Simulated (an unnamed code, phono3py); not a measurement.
# Thermal conductivity of CsBr

CsBr, cubic, space group Pm3̄m (No. 221), with a = 4.139 Å. LDA force constants from the unnamed code, conductivity by phono3py, at the computed lattice constants; third-order terms from a 3 × 3 × 3 supercell, between atoms up to 4.3 Å apart, 15 × 15 × 15 phonon wavevectors.

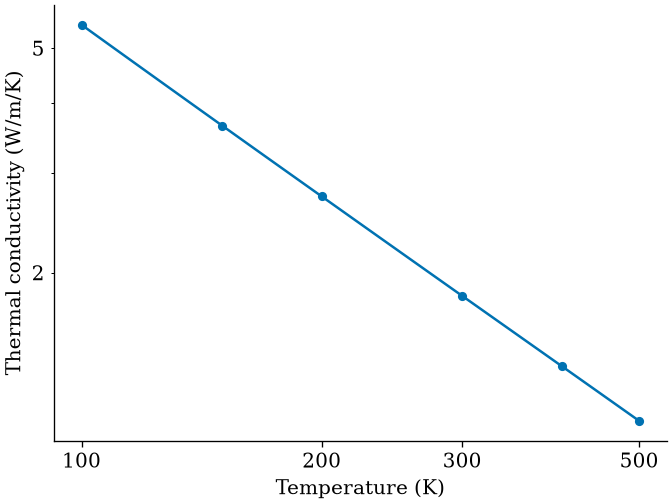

At 300 K the lattice conducts 1.8 W/m/K. From 300 K up the conductivity falls as T to the power −1.00, close to the 1/T that scattering between three phonons gives. Three-phonon scattering and scattering by natural isotopes are included in the relaxation-time approximation, which counts normal processes as resistive and so tends to lie low. Four-phonon processes, which would lower the values, aren't included, nor are surfaces and defects, which limit real samples at low temperature.

Wall times of the underlying runs (LDA, CsBr, 2 atoms in the unit cell, third-order supercell 3×3×3, dense mesh 15×15×15), all on 8 threads of Intel Xeon at 2.70GHz, shared host:

| program | run | k-mesh | cutoff | q-mesh | supercell | wall time |
| --- | --- | --- | --- | --- | --- | --- |
| unnamed code | finite-displacement phonons and thermal conductivity | 6×6×6 | 420 eV | 6×6×6 | – | 35 min |
| phono3py | three-phonon scattering from given force constants | – | – | – | 6×6×6 | 17 s |
